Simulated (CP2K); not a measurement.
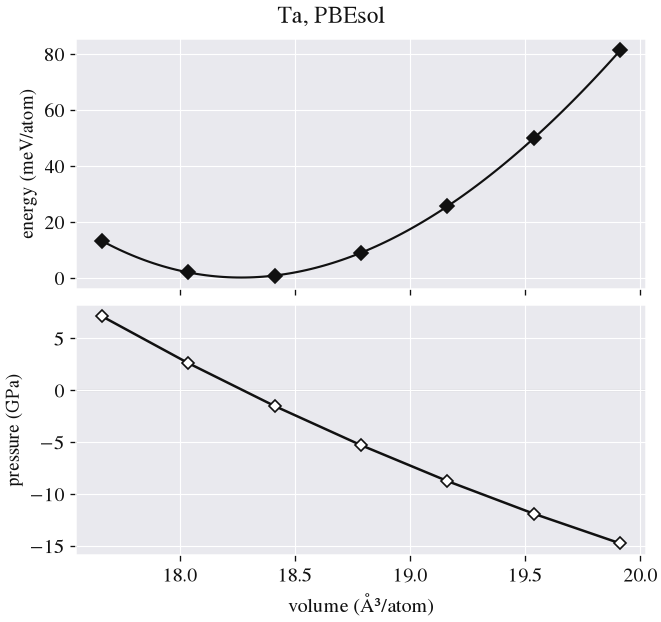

Method: DFT in Gaussian orbitals with a plane-wave density, no spin polarisation; energies at scaled volumes of the given cell, shape and fractions fixed, counted from the fit's minimum, third-order Birch-Murnaghan fit (CP2K 2026.2). Level: PBEsol.

```csv
setting,value
k mesh,11×11×11
occupations,Fermi–Dirac
smearing width,0.05 eV
potentials,GTH PBE with UZH TZVP basis
density cutoff,6123 eV
program settings,"ngrids 5, basis sets Ta TZVP-MOLOPT-PBE-GTH-q13, cutoff ry 450 Ry, rel cutoff ry 60 Ry"
```

Cell as given: a = 2.984 Å, b = 2.984 Å, c = 2.984 Å, α = 60.00°, β = 60.00°, γ = 60.00°; 1 atom.

Caption: Energy and pressure against volume for Ta, space group Fm-3m (No. 225).

A third-order Birch–Murnaghan fit gives V0 = 18.27 Å³/atom, B0 = 199 GPa and B′ = 3.4. The energy is 13.15 meV/atom at volume 17.66 Å³/atom and 81.23 meV/atom at 19.92 Å³/atom; the lowest computed point is at volume 18.41 Å³/atom (0.70 meV/atom), and no other minimum shows. The pressure falls from 7.11 GPa at volume 17.66 Å³/atom to −14.80 GPa at 19.92 Å³/atom, and changes sign near 18.27 Å³/atom.

Time and hardware: the PBEsol equation of state behind this took 6.6 min of wall time on one thread of Intel Xeon 6975P-C (Granite Rapids). The host was shared, so the time is rough.
